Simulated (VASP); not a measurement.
# Zone-centre vibrations of SnS₂

SnS₂ (space group P3̄m1, No. 164); a = 3.650 Å and c = 6.052 Å. The modes were computed with PBEsol in VASP (10 × 10 × 6 k-points), at the computed lattice constants. Each line is drawn with a width of 8 cm⁻¹, chosen for the plot; the lines are those of transverse modes, and the longitudinal ones of polar modes lie higher.

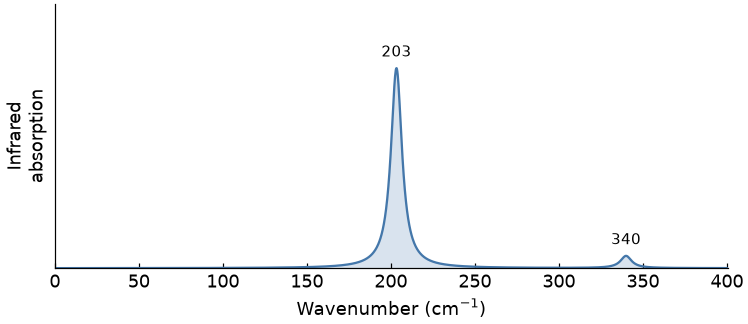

Of the 9 modes at the zone centre three are acoustic. The other 6 lie at four frequencies. In the infrared spectrum the mode at 203.3 cm⁻¹ stands out.

| frequency (cm⁻¹) | modes | infrared (strongest = 100) |
| --- | --- | --- |
| 199.7 | 2 | 0 |
| 203.3 | 2 | 100 |
| 304.6 | 1 | 0 |
| 340.0 | 1 | 6.1 |

Its layers are held together partly by dispersion forces, which PBEsol leaves out, so spacings and soft modes between them are uncertain.

Measured cost: 14 min on 4 MPI ranks of AMD EPYC 7R43 (Zen 3), shared host (VASP, DFPT phonons and dielectric response, PBEsol, SnS2, 3 atoms, k-mesh 10×10×6, cutoff 450 eV).
